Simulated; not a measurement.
# SnS2 (P6_3mc): the LDA gap against the k mesh of the density

Wanted: the cheapest k mesh of the density that holds the LDA gap of SnS2 (P6_3mc).

Method: DFT, LDA, plane waves, PAW.

## Step 1: Set-up

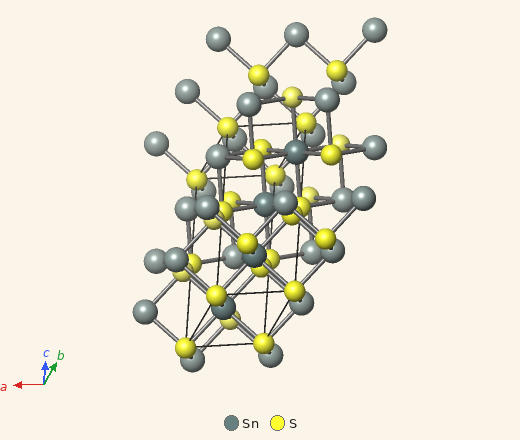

Start, viewed from a free direction; tin teal, sulfur yellow. 1×2×1 cells are drawn. Some periodic images of atoms are drawn too.

Structure file:

```cif
data_structure
_symmetry_space_group_name_H-M 'P 1'
_symmetry_Int_Tables_number 1
_cell_length_a 3.6330
_cell_length_b 3.6330
_cell_length_c 11.4301
_cell_angle_alpha 90.000
_cell_angle_beta 90.000
_cell_angle_gamma 120.000
_cell_volume 130.65
loop_
_atom_site_label
_atom_site_type_symbol
_atom_site_fract_x
_atom_site_fract_y
_atom_site_fract_z
_atom_site_occupancy
Sn1 Sn 0.33333 0.66667 0.62510 1
Sn2 Sn 0.66667 0.33333 0.12510 1
S3 S 0.66667 0.33333 0.75324 1
S4 S 0.33333 0.66667 0.25324 1
S5 S 0.00000 0.00000 0.99666 1
S6 S 0.00000 0.00000 0.49666 1
```

The structure was relaxed with LDA. This is not the form that SnS2 usually takes at ambient conditions. The runs that relaxed it are not among those shown. The default PAW set here is soft_2. Its files were made with PBE.

## Step 2: k mesh of the density: 3×3×1

File input.yaml:

```yaml
crystal:
  lattice:
    - [3.6329522606, 0.0, 0.0]
    - [-1.8164761303, 3.1462289484, 0.0]
    - [0.0, 0.0, 11.4301426265]
  atoms:
    - { symbol: Sn, position: [0.3333333333, 0.6666666667, 0.6251043813] }
    - { symbol: Sn, position: [0.6666666667, 0.3333333333, 0.1251043813] }
    - { symbol: S, position: [0.6666666667, 0.3333333333, 0.7532372228] }
    - { symbol: S, position: [0.3333333333, 0.6666666667, 0.2532372228] }
    - { symbol: S, position: [0.0, 0.0, -0.0033396041] }
    - { symbol: S, position: [0.0, 0.0, 0.4966603959] }
kpoints:
  mp_grid: { grid: [3, 3, 1] }
  band_path:
    path:
      - [0.0, 0.0, 0.0]
      - [0.5, 0.0, 0.0]
      - [0.33333333, 0.33333333, 0.0]
      - [0.0, 0.0, 0.5]
      - [0.5, 0.0, 0.5]
      - [0.33333333, 0.33333333, 0.5]
      - [0.033333333, 0.033333333, 0.0]
    npoints: 1
hamiltonian:
  xc: lda
scf:
  occupations: { method: fixed }
  n_extra_bands: 6
output:
  eigenvalues: true
  write_density: true
  write_potential: true
  elf: true
  volumetric_format: npy
```

The run is started by

```
$ dft run input.yaml --threads 3 --pin off --max-ram 92160MiB --backend cuda --events-out ev --progress --plain --runs-dir out --devices 1 --max-vram 13GiB
```

Numbers of over 12 decimals in the logs are rounded to 6 here.

The program printed:

```text
scf.n_extra_bands = 6 over 26 filled bands (N_el = 52.0): the run solves 32 bands
GPUs: using 1 of 1 available (devices: 1).
Engine: dft, x86_64-unknown-linux-gnu
Pseudopotentials: kind: paw
Pseudopotential: Sn, paw, valence charge 14, recommended cutoff 420 eV (normal), Sn.paw
Pseudopotential: S, paw, valence charge 6, recommended cutoff 420 eV (normal), S.paw
Functional definition: SPW92
  exchange = slater_x
  correlation = pw_c
device memory: the entry about to start is reckoned to put 2.6 GiB on a device that reports 54.4 GiB free (of which the cap on the GPU budget leaves the run 13.0 GiB)
GPU FFT provider: cuFFT
GPU libraries: cuBLAS 13.8.2, cuFFT 12.4.0, cuSOLVER 12.3.4
Crystal: 6 atoms, lattice volume = 130.648 Å³
Basis set: ecut = 420 eV, 2499 PW (Γ)
Bands: 32, of which v1, the nominal top of the filled ones, is band 26 counted from 1 (25 counted from 0)
Symmetry: 12 space group operations
Space group: P63mc (ITA 186), of the structure as read, at distance tolerance 5.1e-5 Å
k-points: 3 of 9
Non-local potential: Sn, projectors of the file, l = 0: 2, l = 1: 2, l = 2: 2, l = 3: 2
Non-local potential: S, projectors of the file, l = 0: 2, l = 1: 2, l = 2: 2
PAW form: soft (Blöchl's): semilocal exchange-correlation on the pseudo side does not see the compensation charge
PAW frozen core: Sn, regenerated for the run's functional, and the local potential with it (the file was generated under x = pbe(κ = 0.804, μ = 0.219515), c = pbe(β = 0.066725))
PAW frozen core: S, regenerated for the run's functional, and the local potential with it (the file was generated under x = pbe(κ = 0.804, μ = 0.219515), c = pbe(β = 0.066725))
PAW one-centre angular grid: Sn, 590 points (default); XC on 64 Gauss nodes
PAW one-centre angular grid: S, 110 points (default); XC on 64 Gauss nodes
Initial density: superposition of atomic densities (neutral atoms: chi_scale 0, normalization atom), corrected by the library's trained network
Initial wavefunctions: pseudopotential atomic-orbital guess
GPU buffer pool allocated for 50000 grid points (all kernels)
GPU transforms: local potential and band sums: pruned to the plane-wave sphere, on 25×25×80
Functional: x = slater, c = lda
SCF iter   1: F=—  HF=-15238.861823 eV  |F-HF|=—  |Δ(HF+E_count)|=         —  Δρ=6.50e-3  dr2=3.82e-2  ethr=1.77e-3  ⟨swp⟩=5.0  Hψ=377  notcnv=0  defer=11
preconditioner: auto → Resta (q_TF=auto, 2.340 Å⁻¹)  ε∞=3.3  [insulator: Δε(μ)=1.330 eV  Ē_g=15.315 eV  n_scr=38 (ndim 8)  ℏωp=23.4 eV  f_vac=0.017  ε∞_Penn≈3.3]
SCF iter   2: F=—  HF=-15238.850140 eV  |F-HF|=—  |Δ(HF+E_count)|=   1.17e-2  Δρ=2.92e-3  dr2=6.80e-3  ethr=7.34e-5  ⟨swp⟩=3.0  Hψ=201  notcnv=0  defer=12
SCF iter   3: F=—  HF=-15238.847779 eV  |F-HF|=—  |Δ(HF+E_count)|=   2.36e-3  Δρ=4.56e-4  dr2=2.52e-4  ethr=1.31e-5  ⟨swp⟩=2.0  Hψ=175  notcnv=0  defer=12
SCF iter   4: F=—  HF=-15238.847775 eV  |F-HF|=—  |Δ(HF+E_count)|=   4.42e-6  Δρ=1.37e-4  dr2=4.07e-5  ethr=4.85e-7  ⟨swp⟩=2.7  Hψ=155  notcnv=0  defer=12
SCF iter   5: F=—  HF=-15238.847806 eV  |F-HF|=—  |Δ(HF+E_count)|=   3.08e-5  Δρ=3.76e-5  dr2=2.24e-6  ethr=7.82e-8  ⟨swp⟩=2.3  Hψ=144  notcnv=0  defer=8
SCF iter   6: F=—  HF=-15238.847806 eV  |F-HF|=—  |Δ(HF+E_count)|=   1.40e-7  Δρ=1.39e-5  dr2=4.12e-7  ethr=4.31e-9  ⟨swp⟩=2.0  Hψ=137  notcnv=0  defer=8
SCF iter   7: F=-15238.847806 eV  HF=-15238.847806 eV  |F-HF|=3.53e-9  |Δ(HF+E_count)|=   1.03e-7  Δρ=3.34e-6  dr2=1.92e-8  ethr=1.92e-10  ⟨swp⟩=10.0  Hψ=361  notcnv=0
SCF 1 converged in 7 iterations: F = -15238.847806 eV  dr2 = 1.92e-8
[...]
device memory: the entry about to start is reckoned to put 1.6 GiB on a device that reports 52.4 GiB free (of which the cap on the GPU budget leaves the run 13.0 GiB)
NSCF: frozen V_eff on 7 k-points
SCF converged after 7 iterations
Free energy (F): -15238.847806 eV
Harris-Foulkes:  -15238.847806 eV  (|F-HF|=3.53e-9)
Internal energy: -15238.847806 eV  (E = F + TS)
E sigma→0 (E₀):  -15238.847806 eV
Fermi energy:    7.038693 eV
--- Per-component energies (eV) ---
  E_band       = -221.930112
  E_kinetic    = 809.533202
  E_local      = -3019.343624  (includes V_loc(G=0)·N_el)
  E_nonlocal   = 66.522641
  E_hartree    = 1609.429862
  E_xc         = -1140.398611
  E_vxc        = -545.852519  (∫ρ·V_xc dr)
  E_paw        = -10277.478989  (= ΣΔE_a)
  E_vpaw       = -751.651141  (= ΣTr[D̂ρ^β])
  E_aug_tail   = 0.000005  (compensation charges beyond the density's cutoff)
  E_ewald      = -3288.574879
  E_core_change = 1.462587  (= ΣΔE_core)
  E_smearing   = -0.000000  (= −TS)
  E_closure    = 0.000000  (closes the sum)
  Σ components = -15238.847806   (vs F -15238.847806, Δ=0.00e0)
--- Band table (eV) ---
  k-point 0: bands = [... 22 lower, 6.4899, 6.6887, 6.6887, 7.0387, 8.5972, 9.9619, 10.2288, 10.4348, ... 2 higher]
  k-point 1: bands = [... 22 lower, 5.6047, 6.2814, 6.6939, 6.7298, 8.3931, 8.8971, 11.2928, 11.7108, ... 2 higher]
  k-point 2: bands = [... 22 lower, 5.2703, 5.8201, 5.8201, 6.6511, 9.4404, 9.4404, 11.9897, 12.4667, ... 2 higher]
```

Elapsed: 4.4 s, on 1 × NVIDIA H100 80GB HBM3 (shared by 6 runs) with 3 threads of AMD EPYC 7R13 (Zen 3), shared host; peak memory 0.93 GiB.

This step gave:

```yaml
gap: 0.8055 eV
valence_top_at: k = (0.033, 0.033, 0.000)
conduction_bottom_at: M
least_direct_gap: 1.207 eV
```

The gap is indirect, with the least direct gap 0.40 eV higher.

## Step 3: k mesh of the density: 6×6×2

Changes to input.yaml since step 2:

```diff
@@ -13,3 +13,3 @@
 kpoints:
-  mp_grid: { grid: [3, 3, 1] }
+  mp_grid: { grid: [6, 6, 2] }
   band_path:
@@ -31,5 +31 @@
   eigenvalues: true
-  write_density: true
-  write_potential: true
-  elf: true
-  volumetric_format: npy
```

The program printed:

```text
[...]
GPUs: using 1 of 1 available (devices: 1).
[...]
GPU FFT provider: cuFFT
GPU libraries: cuBLAS 13.8.2, cuFFT 12.4.0, cuSOLVER 12.3.4
Crystal: 6 atoms, lattice volume = 130.648 Å³
Basis set: ecut = 420 eV, 2499 PW (Γ)
Bands: 32, of which v1, the nominal top of the filled ones, is band 26 counted from 1 (25 counted from 0)
[... 1 set-up line as in the run before ...]
[...]
k-points: 14 of 72
[...]
--- Band table (eV; the first three rows and the last of 14) ---
  k-point 0: bands = [... 22 lower, 6.4243, 6.6213, 6.6213, 6.9785, 8.5697, 9.9365, 10.2209, 10.4249, ... 2 higher]
  k-point 1: bands = [... 22 lower, 6.5408, 6.5408, 6.5408, 6.5408, 9.4229, 9.4229, 10.3139, 10.3139, ... 2 higher]
  k-point 2: bands = [... 22 lower, 5.6658, 6.4506, 6.7610, 6.9382, 9.4693, 9.6820, 11.1318, 11.4145, ... 2 higher]
  k-point 13: bands = [... 22 lower, 5.9191, 5.9191, 5.9245, 5.9245, 9.1825, 9.1825, 12.7071, 12.7071, ... 2 higher]
[key lines of the parts left out:]
SCF converged after 7 iterations
Free energy (F): -15239.583580 eV
Fermi energy:    6.978467 eV
```

Wall time 4.6 s (1 × NVIDIA H100 80GB HBM3 (shared by 6 runs) with 3 threads); peak memory 0.91 GiB; 3.1 s of CPU time.

This step gave:

```yaml
gap: 0.8380 eV
valence_top_at: k = (0.033, 0.033, 0.000)
conduction_bottom_at: M
least_direct_gap: 1.247 eV
```

The gap is 0.838 eV, +0.033 eV from the run before at this level.

## Step 4: k mesh of the density: 12×12×2 (the default)

input.yaml, the sections that differ from step 3:

```yaml
kpoints:
  mp_grid: { grid: [12, 12, 2] }
  band_path:
    path:
      - [[0.0, 0.0, 0.0], [0.5, 0.0, 0.0], [0.33333333, 0.33333333, 0.0], [0.0, 0.0, 0.0], [0.0, 0.0, 0.5], [0.5, 0.0, 0.5], [0.33333333, 0.33333333, 0.5], [0.0, 0.0, 0.5]]
      - [[0.5, 0.0, 0.5], [0.5, 0.0, 0.0]]
      - [[0.33333333, 0.33333333, 0.5], [0.33333333, 0.33333333, 0.0]]
    npoints: 10
scf:
  occupations: { method: fermi_dirac, width: 0.02 }
  n_extra_bands: 6
output:
  eigenvalues: true
  write_density: true
  write_potential: true
  elf: true
  volumetric_format: npy
# crystal, hamiltonian: as in step 3
```

The program printed:

```text
[...]
GPUs: using 1 of 1 available (devices: 1).
[...]
GPU FFT provider: cuFFT
GPU libraries: cuBLAS 13.8.2, cuFFT 12.4.0, cuSOLVER 12.3.4
Crystal: 6 atoms, lattice volume = 130.648 Å³
Basis set: ecut = 420 eV, 2499 PW (Γ)
Bands: 32, of which v1, the nominal top of the filled ones, is band 26 counted from 1 (25 counted from 0)
[... 1 set-up line as in the run before ...]
[...]
k-points: 38 of 288
[...]
--- Band table (eV; the first three rows and the last of 38) ---
  k-point 0: bands = [... 22 lower, 6.4214, 6.6184, 6.6184, 6.9760, 8.5684, 9.9352, 10.2204, 10.4245, ... 2 higher]
  k-point 1: bands = [... 22 lower, 6.5379, 6.5379, 6.5379, 6.5379, 9.4215, 9.4215, 10.3134, 10.3134, ... 2 higher]
  k-point 2: bands = [... 22 lower, 6.2812, 6.4723, 6.7035, 6.9840, 9.0737, 9.9025, 10.6514, 10.8398, ... 2 higher]
  k-point 37: bands = [... 22 lower, 5.9168, 5.9168, 5.9223, 5.9223, 9.1808, 9.1808, 12.7057, 12.7057, ... 2 higher]
[key lines of the parts left out:]
SCF converged after 7 iterations
Free energy (F): -15239.598048 eV
Fermi energy:    7.416936 eV
```

Elapsed: 7.4 s, on 1 × NVIDIA H100 80GB HBM3 (shared by 6 runs) with 3 threads; peak memory 0.94 GiB.

Numbers from this step:

```
gap                  : 0.8393 eV
valence top at       : k = (0.033, 0.033, 0.000)
conduction bottom at : M
least direct gap     : 1.248 eV
```

The gap is 0.839 eV, +0.001 eV from the run before at this level.

## Step 5: k mesh of the density: 12×12×4

input.yaml, the sections that differ from step 4:

```yaml
kpoints:
  mp_grid: { grid: [12, 12, 4] }
  band_path:
    path:
      - [0.0, 0.0, 0.0]
      - [0.5, 0.0, 0.0]
      - [0.33333333, 0.33333333, 0.0]
      - [0.0, 0.0, 0.5]
      - [0.5, 0.0, 0.5]
      - [0.33333333, 0.33333333, 0.5]
      - [0.033333333, 0.033333333, 0.0]
    npoints: 1
scf:
  occupations: { method: fixed }
  n_extra_bands: 6
output:
  eigenvalues: true
# crystal, hamiltonian: as in step 4
```

The program printed:

```text
[...]
GPUs: using 1 of 1 available (devices: 1).
[...]
GPU FFT provider: cuFFT
GPU libraries: cuBLAS 13.8.2, cuFFT 12.4.0, cuSOLVER 12.3.4
Crystal: 6 atoms, lattice volume = 130.648 Å³
Basis set: ecut = 420 eV, 2499 PW (Γ)
Bands: 32, of which v1, the nominal top of the filled ones, is band 26 counted from 1 (25 counted from 0)
[... 1 set-up line as in the run before ...]
[...]
--- Band table (eV; the first three rows and the last of 57) ---
  k-point 0: bands = [... 22 lower, 6.4213, 6.6182, 6.6182, 6.9757, 8.5683, 9.9351, 10.2204, 10.4244, ... 2 higher]
  k-point 1: bands = [... 22 lower, 6.4631, 6.5590, 6.5964, 6.5964, 8.8972, 9.8013, 10.2464, 10.3889, ... 2 higher]
  k-point 2: bands = [... 22 lower, 6.5377, 6.5377, 6.5377, 6.5377, 9.4214, 9.4214, 10.3134, 10.3134, ... 2 higher]
  k-point 56: bands = [... 22 lower, 5.9164, 5.9164, 5.9222, 5.9222, 9.1807, 9.1807, 12.7056, 12.7056, ... 2 higher]
[key lines of the parts left out:]
SCF converged after 7 iterations
Free energy (F): -15239.599126 eV
Fermi energy:    6.983677 eV
```

It took 8.2 s on 1 × NVIDIA H100 80GB HBM3 (shared by 6 runs) with 3 threads; peak memory 0.91 GiB; 4.3 s of CPU time.

This step gave:

| Property | Result |
| --- | --- |
| gap | 0.8395 eV |
| valence top at | k = (0.033, 0.033, 0.000) |
| conduction bottom at | M |
| least direct gap | 1.249 eV |

The gap is 0.840 eV, as in the run before at this level.

## Step 6: The series

Differences are against the last row; a negative gap means that bands overlap, and a run with a band path holds that path's time. Times are wall times on 1 × NVIDIA H100 80GB HBM3 (shared by 6 runs) with 3 threads of AMD EPYC 7R13 (Zen 3), shared host, good to a factor of about two.

| k mesh of the density | gap (eV) | direct gap (eV) | gap error (eV) | energy error (meV/atom) | irreducible k | time |
| --- | --- | --- | --- | --- | --- | --- |
| 3×3×1 | 0.805 | 1.207 | −0.034 | +125.2 | 3 | 4.4 s |
| 6×6×2 | 0.838 | 1.247 | −0.002 | +2.6 | 14 | 4.6 s |
| 12×12×2 | 0.839 | 1.248 | −0.0002 | +0.2 | 38 | 7.4 s |
| 12×12×4 | 0.840 | 1.249 | +0.000 | +0.0 | 57 | 8.2 s |

## Step 7: Outcome

```json
{
  "3×3×1": "0.805 eV",
  "6×6×2": "0.838 eV",
  "12×12×2": "0.839 eV",
  "12×12×4": "0.840 eV"
}
```

**Reading.** The gap holds to 0.02 eV from 6×6×2 on. At 3×3×1 the gap is off by −0.034 eV and the energy by +125 meV/atom. The gap is read over the mesh and added points near the edges, so meshes differ mainly through the density and, for a hybrid, the exchange operator.

[Paths, hosts, dates, memory and timing lines, banners, echoed tables and standing remarks are left out of the program output.]

[Logs are printed without paths, hosts, clocks, repeated set-up lines and the standing remarks that a program may print on its own settings, such as how far it seeks lower states.]

[Runs of the session that timed out or met a known fault of the program may be left out.]

[Cells called generated may have been cut or substituted from an entry of the Crystallography Open Database or the Materials Project.]

[Hosts, paths, dates, database ids (printed as entryN), source tags and the programs' standing remarks are cut or masked in the printed files.]
